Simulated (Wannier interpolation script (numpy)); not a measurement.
# Anomalous Hall conductivity of GaFe₃

GaFe₃ in the cubic space group Fm3̄m, a = 5.783 Å. The ferromagnetic state has a spin moment of 6.65 μB a primitive cell. PBE with spin–orbit coupling in Quantum ESPRESSO, Wannier interpolation from 4 × 4 × 4 to 64 × 64 × 64 k-points, with Fermi occupations at 300 K. Moments lie along a face diagonal of the cube. The conductivity is counted along the magnetisation, which points against the majority spins.

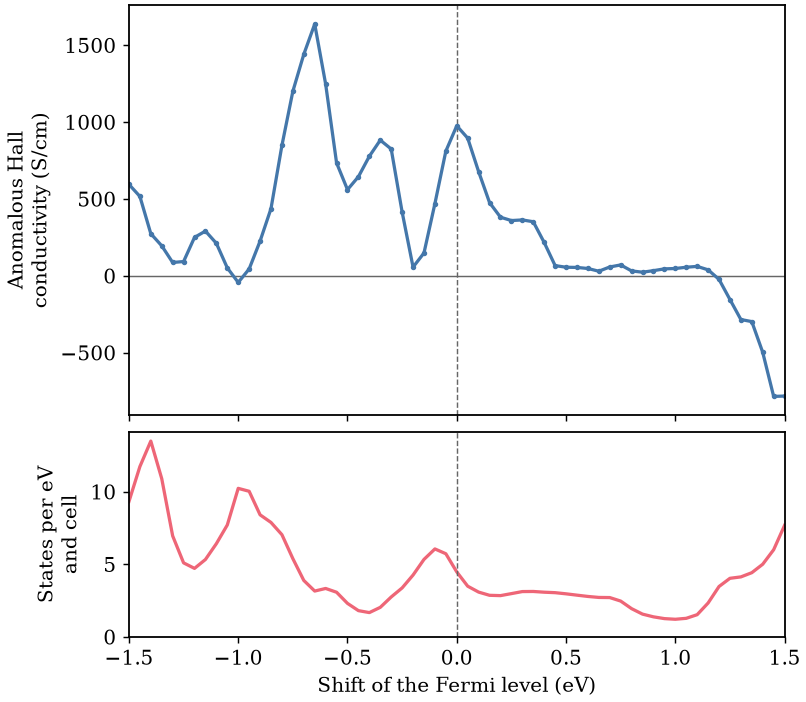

At the Fermi level the anomalous Hall conductivity is 977 S/cm. It is sensitive to the filling: within 0.1 eV to either side it ranges from 471 to 977 S/cm. The sign changes at about −1.00, −1.00 and +1.20 eV. The curve lies farthest from zero at −0.65 eV, with 1640 S/cm. Other potentials or Wannier functions can move such values by a tenth or more. Small kinks in the curve can come from the finite mesh. The lower panel shows the density of states on the same axis. The shift moves the filling alone; the bands stay those of the pure crystal. What impurities add to the effect isn't part of this sum.

The value at the Fermi level (S/cm) on finer and finer k meshes:

| mesh | at 0 K | at 300 K |
| --- | --- | --- |
| 20 × 20 × 20 | 1207 | 1004 |
| 40 × 40 × 40 | 1134 | 1045 |
| 64 × 64 × 64 | 1202 | 977 |

Values given without a source come from calculations.

Measured cost of this study's runs, whether or not they are used above (PBE, spin-orbit, GaFe3, 4 atoms, cutoff 1047.6 eV), on shared hosts:

| program | run | k-mesh | hardware | wall time |
| --- | --- | --- | --- | --- |
| Quantum ESPRESSO's pw.x | SCF | 6×6×6 | 8 MPI ranks of Arm Neoverse N1 | 5 min |
| Quantum ESPRESSO's pw.x | states at fixed density | 4×4×4 | 8 MPI ranks of Arm Neoverse N1 | 6.3 min |
| Wannier interpolation script | sums over meshes up to 64×64×64 | 4×4×4 | 8 threads of Arm Neoverse N1 | 4.6 min |

Each time is that of one step. Some steps read the files of earlier runs, which need not all be listed here.
